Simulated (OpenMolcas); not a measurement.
**V³⁺ among point charges: CASSCF levels and susceptibility**

How does a field of 5 point charges split the states of V³⁺, and what χT follows?

The numbers are computed with OpenMolcas 26.06 (state-averaged CASSCF, spin-orbit coupling by RASSI with atomic mean-field integrals), except any that are marked as measured or tabulated.

1 further run of the same task is left out (it didn't finish).

### 1 What is computed

- Species: V³⁺ (vanadium, Z = 23, 20 electrons)
- Basis: ANO-RCC-VDZP [5s4p2d1f], 34 functions
- Scalar Hamiltonian: DKH2, point nucleus
- Inactive shells: 1s 2s 2p 3s 3p
- Active space: 2 electrons in 5 orbitals (3d)
- Some configurations of this space: 3d2
- Orbitals: optimised for each spin and parity, averaged over all roots

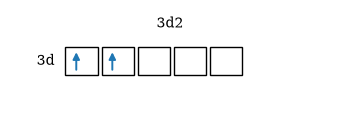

Occupation of the outer shells (arrows by Hund's rule).

The ion sits among 5 point charges of -2 e arranged as a trigonal bipyramid (D3h), 1.97 Å from the ion. The active orbitals were held to one l.

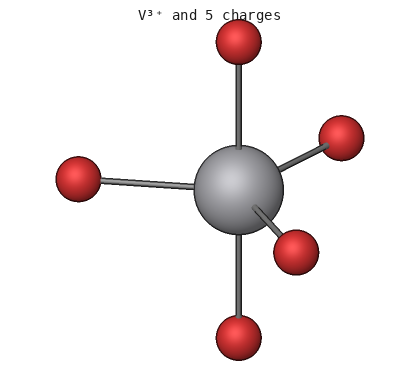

The ion and the point charges (red).

Each step is its own input file, run in one work folder so that later steps find the files of earlier ones. Labels, J, g values, rates, χT and fits are worked out afterwards by a script from the matrices that RASSI stores.

### 2 Basis and integrals

Contents of a.inp:

```
&GATEWAY
Coord
1

V 0.0 0.0 0.0
Basis=ANO-RCC-VDZP
Group=NoSym
NoMove
AngMom=0.0 0.0 0.0
AMFI
XField
5 Angstrom 0
1.970000 0.000000 0.000000 -2.000000
-0.985000 1.706070 0.000000 -2.000000
-0.985000 -1.706070 0.000000 -2.000000
0.000000 0.000000 1.970000 -2.000000
0.000000 0.000000 -1.970000 -2.000000
&SEWARD
```

Launch:

```console
> OMP_NUM_THREADS=1 MOLCAS_MEM=1689 MOLCAS_PROJECT=a pymolcas a.inp > a.log
```

Log:

```text
Basis set label: V.ANO-RCC...5S4P2D1F.

      Electronic valence basis set:
      ------------------
      Associated Effective Charge  23.000000 au
      Associated Actual Charge     23.000000 au
      Nuclear Model: Point charge

      Shell  nPrim  nBasis  Cartesian Spherical Contaminant
         s      21       5        X
         p      15       4        X
         d      10       2                 X
         f       6       1                 X
                  Relativistic Douglas-Kroll-Hess integrals:
                    - DKH order of Hamiltonian: 2
                    - DKH order of Properties : 0
                  Atomic mean-field integrals
```

### 3 Reference wave functions, triplets, 10 roots

Contents of a.inp:

```
&RASSCF
FileOrb=start.orb
Symmetry=1
Spin=3
nActEl=2 0 0
Inactive=9
Ras2=5
CIRoot=10 10 1
SDav=10
CIMx=300
Iter=120 100
PrWF=0.3
OrbListing=Nothing
MaxOrb=0
SupSym
1
10 10 11 12 13 14 23 24 25 26 27
>>> COPY $Project.JobIph JOB001
```

start.orb holds the contracted functions of the basis, ordered by shell, or the orbitals of the step before.

Log (excerpt; [...] marks lines left out):

```text
[...]
      Number of active orbitals                  5
[...]
      Spin quantum number                      1.0
[...]
      Active orbitals                            5
[...]
      Number of CSFs                            10
      Number of root(s) required                10
[...]
      Convergence after  9 iterations
[...]
      Natural orbitals and occupation numbers for root  1
      sym 1:   0.500000   0.500000  -0.000000   0.500000   0.500000
      Natural orbitals and occupation numbers for root  2
      sym 1:   0.500000   0.500000  -0.000000   0.500000   0.500000
      Natural orbitals and occupation numbers for root  3
      sym 1:   0.799378   0.799378  -0.000000   0.200622   0.200622
::    RASSCF root number  1 Total energy:   -954.45126527
::    RASSCF root number  2 Total energy:   -954.45126527
::    RASSCF root number  3 Total energy:   -954.45099363
[...]
::    RASSCF root number  7 Total energy:   -954.42298736
::    RASSCF root number  8 Total energy:   -954.37736377
::    RASSCF root number  9 Total energy:   -954.35716319
::    RASSCF root number 10 Total energy:   -954.35716319
```

### 4 Reference wave functions, singlets, 15 roots

Contents of a.inp:

```
&RASSCF
FileOrb=start.orb
Symmetry=1
Spin=1
nActEl=2 0 0
Inactive=9
Ras2=5
CIRoot=15 15 1
SDav=15
CIMx=300
Iter=120 100
PrWF=0.3
OrbListing=Nothing
MaxOrb=0
SupSym
1
10 10 11 12 13 14 23 24 25 26 27
>>> COPY $Project.JobIph JOB002
```

Launch:

```console
> OMP_NUM_THREADS=1 MOLCAS_MEM=1689 MOLCAS_PROJECT=a pymolcas a.inp > a.log
```

Log (excerpt; [...] marks lines left out):

```text
[...]
      Number of active orbitals                  5
[...]
      Spin quantum number                      0.0
[...]
      Active orbitals                            5
[...]
      Number of CSFs                            15
      Number of root(s) required                15
[...]
      Convergence after  7 iterations
[...]
      Natural orbitals and occupation numbers for root  1
      sym 1:   0.521143   0.478857  -0.000000   0.478857   0.521143
      Natural orbitals and occupation numbers for root  2
      sym 1:   0.521143   0.478857   0.000000   0.478857   0.521143
      Natural orbitals and occupation numbers for root  3
      sym 1:   0.617514   0.333548   0.097876   0.333548   0.617514
::    RASSCF root number  1 Total energy:   -954.38766287
::    RASSCF root number  2 Total energy:   -954.38766287
::    RASSCF root number  3 Total energy:   -954.38238414
[...]
::    RASSCF root number 12 Total energy:   -954.32841117
::    RASSCF root number 13 Total energy:   -954.32841117
::    RASSCF root number 14 Total energy:   -954.32057074
::    RASSCF root number 15 Total energy:   -954.19832091
```

### 5 State interaction with spin-orbit coupling

Contents of a.inp:

```
&RASSI
NrOfJobIphs=2 10 15
1 2 3 4 5 6 7 8 9 10
1 2 3 4 5 6 7 8 9 10 11 12 13 14 15
IphNames
JOB001
JOB002
EJob
SpinOrbit
DIPRint=1.0
SOCoupling=1000.0
Subsets=2
Property=9
'ANGMOM' 1 'ANGMOM' 2 'ANGMOM' 3 'MLTPL  1' 1 'MLTPL  1' 2 'MLTPL  1' 3
'AMFI' 1 'AMFI' 2 'AMFI' 3
SOProperty=3
'ANGMOM' 1 'ANGMOM' 2 'ANGMOM' 3
```

Log (excerpt; [...] marks lines left out):

```text
SPIN-FREE ENERGIES:
  (Shifted by EMIN (a.u.) =       -954.4512652663)
 SF State       Relative EMIN(au)   Rel lowest level(eV)    D:o, cm**(-1)      L_eff
     1             0.0000000000        0.0000000000              0.0000         3.0
     2             0.0000000000        0.0000000000              0.0000         3.0
     3             0.0002716341        0.0073915408             59.6168         3.0
     4             0.0089384033        0.2432263452           1961.7528         3.0
     5             0.0089384033        0.2432263452           1961.7528         3.0
     6             0.0282779062        0.7694810274           6206.2830         3.0
     7             0.0282779074        0.7694810615           6206.2833         3.0
    11             0.0636023954        1.7307093463          13959.1123         2.1
    12             0.0636023954        1.7307093463          13959.1123         2.1
    13             0.0688811260        1.8743509246          15117.6597         2.3
[...]
Eigenvalues of complex Hamiltonian:
   -----------------------------------
  (Shifted by EMIN (a.u.) =       -954.4512652663)
 SO State       Relative EMIN(au)   Rel lowest level(eV)    D:o, cm**(-1)     J-value
     1            -0.0015088164        0.0000000000              0.0000         1.5
     2            -0.0015088164        0.0000000002              0.0000         1.5
     3            -0.0000815556        0.0388377443            313.2475         2.9
     4            -0.0000276928        0.0403034264            325.0691         1.7
     5            -0.0000276928        0.0403034264            325.0691         1.7
     6             0.0001034285        0.0438714199            353.8469         3.0
     7             0.0001034285        0.0438714200            353.8469         3.0
     8             0.0014516088        0.0805572743            649.7382         1.6
     9             0.0014516088        0.0805572743            649.7382         1.6
    10             0.0084419742        0.2707748058           2183.9461         3.0
    11             0.0087576071        0.2793636149           2253.2195         3.3
[...]
```

These steps: 4.7 s of run time, 1 thread, shared host.

Spin-free states:

| state | degeneracy | E (cm-1) | free-ion L (%) |
| --- | --- | --- | --- |
| triplet | 2 | 0 | F (100) |
| 3A2 | 1 | 60 | F (100) |
| 3E | 2 | 1962 | F (97) |
| 3E | 2 | 6206 | F (100) |
| 1E | 2 | 13959 | D (97) |
| 1A1 | 1 | 15118 | D (87) |
| 1E | 2 | 15801 | D (85) |
| 3A2 | 1 | 16220 | P (100) |
| 3E | 2 | 20653 | P (97) |
| singlet | 2 | 20852 | G (100) |
| 1E | 2 | 20962 | G (100) |
| 1E | 2 | 25119 | G (85) |
| 1E | 2 | 26963 | G (97) |
| 1A1 | 1 | 28684 | G (83) |
| 1A1 | 1 | 55515 | S (95) |

With spin-orbit coupling:

```
E (cm-1)  Degeneracy  Label  2S+1                g
     0.0           2      E     3   0.00 0.00 2.00
   313.2           1     A1     3                 
   325.1           2            3   0.00 0.00 6.00
   353.8           2      E     3   0.00 0.00 3.97
   649.7           2      E     3  0.00 0.00 10.00
    2184           1     A2     3                 
    2253           1     A1     3                 
    2308           2      E     3   0.00 0.00 2.03
    2387           2      E     3   0.00 0.00 6.00
    6331           2      E     3                 
    6554           2      E     3   0.00 0.00 4.00
    6756           2            3   0.00 0.00 8.00
   14278           2      E     1   0.00 0.00 2.02
   15399           1     A1     1                 
   16119           2      E     1   0.00 0.00 4.01
   16567           2      E     3   0.00 0.00 3.99
   16591           1     A1     3                 
   20878           1     A2     3                 
   20885           1     A1     3                 
   20991           2      E     3   0.00 0.00 2.00
   21107           2      E     3   0.00 0.00 6.00
   21187           2            1   0.00 0.00 6.00
   21296           2      E     1   0.00 0.00 8.00
   25455           2      E     1   0.00 0.00 4.00
```

Labels of spin-orbit levels are those of the rotation subgroup (D3 for D3h). Principal g values are given for doublets only; a zero marks a field direction without first-order Zeeman splitting.

Powder χT (cm³ K/mol): 0.13 at 2 K, 0.14 at 5 K, 0.15 at 10 K, 0.17 at 20 K, 0.23 at 50 K, 0.35 at 100 K, 0.49 at 150 K, 0.64 at 200 K, 0.77 at 250 K, 0.89 at 300 K.

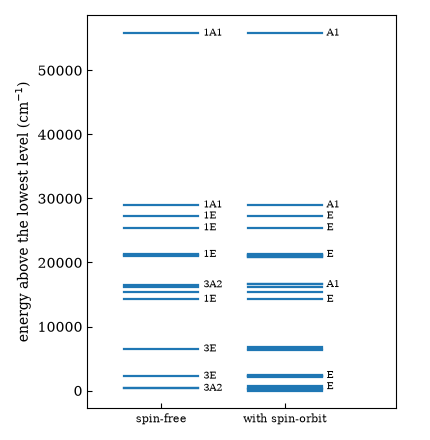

The states in the field without (left) and with (right) spin-orbit coupling.

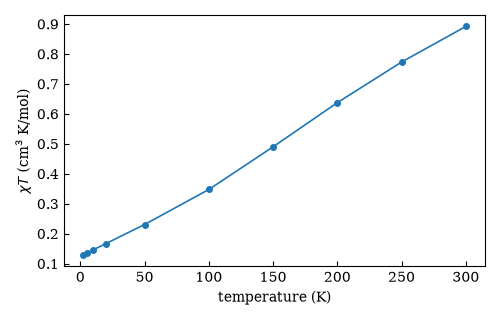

χT against temperature.

Orbitals of the lowest block (energies include the constant potential of the surroundings):

```csv
shell,space,energy (hartree),mean occupation,⟨r²⟩ (bohr²)
1s,inactive,-201.4632,2.000,0.00589
2s,inactive,-22.7793,2.000,0.111
2p,inactive,-18.6854,6.000,0.0916
3s,inactive,-1.7852,2.000,1.03
3p,inactive,-0.5741,6.000,1.17
3d,RAS2,,2.000,1.71
```

### 6 What came out

```
                                            quantity                                value
                                              method                               CASSCF
                              spin-free ground state  triplet, 2-fold in its orbital part
first state of the same spin within the active space                     3A2 at 59.6 cm⁻¹
                                        lowest level       2-fold E, g = 0.00, 0.00, 2.00
                                          next level                           313.2 cm⁻¹
                                         χT at 300 K                       0.89 cm³ K/mol
                           effective moment at 300 K                              2.67 μB
```

**Reading.** The spin-free ground state (triplet) comes to 100 % from free-ion F terms and keeps the highest spin of the shell. χT at 300 K is 0.89, against 1.00 cm³ K/mol for the spin alone, so spin-orbit coupling lowers it. The field of point charges can differ much from that of real complexes. Point charges carry no covalency, so the field is a model and not that of real ligands.

Cost: the OpenMolcas run behind this took 4.7 s on one thread (processor not recorded).
